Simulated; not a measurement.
# Al: how conduction electrons shift the NMR lines

Aluminum (Al), cubic, space group Fm3̄m (No. 225). In a metal the field turns over some spins near the Fermi level, and their density at a nucleus adds to the field there. This was computed with PBE, by applying a field of 300 T to the spins on a 27 × 27 × 27 k-mesh and dividing the contact field by it.

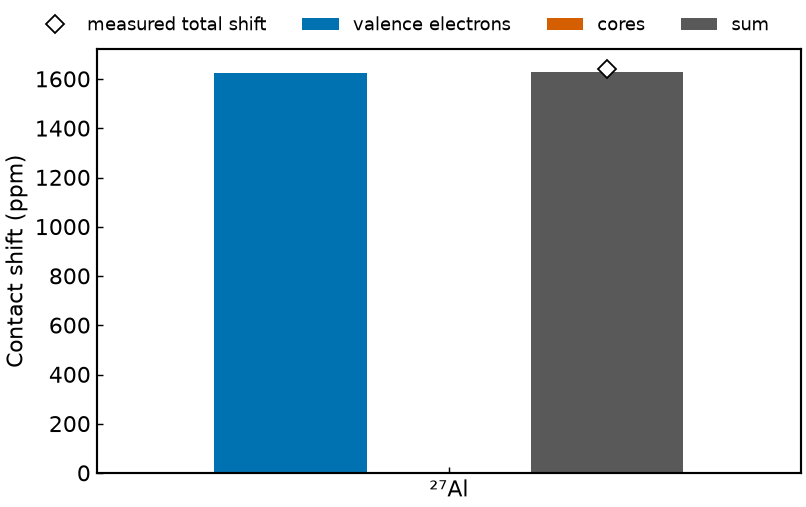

²⁷Al has a contact shift of 1628 ppm (0.16 %). The cores add next to nothing. The measured shift of ²⁷Al is 1640 ppm, in “Spin and orbital magnetic response in metals: susceptibility and NMR shifts” (2007, arXiv:0707.1531), which quotes earlier work. With only a 20 × 20 × 20 mesh the shift of Al comes to 1894 ppm; such shifts need dense meshes.

Measured cost of this study's runs, whether or not they are used above (PBE, spin-polarised, Al, 1 atom, cutoff 420 eV), all on 2 threads of Arm Neoverse N1, shared host:

| run | k-mesh | wall time |
| --- | --- | --- |
| SCF, fields at the nuclei and DOS | 27×27×27 | 11 s |
| SCF and fields at the nuclei | 20×20×20 | 5 s |
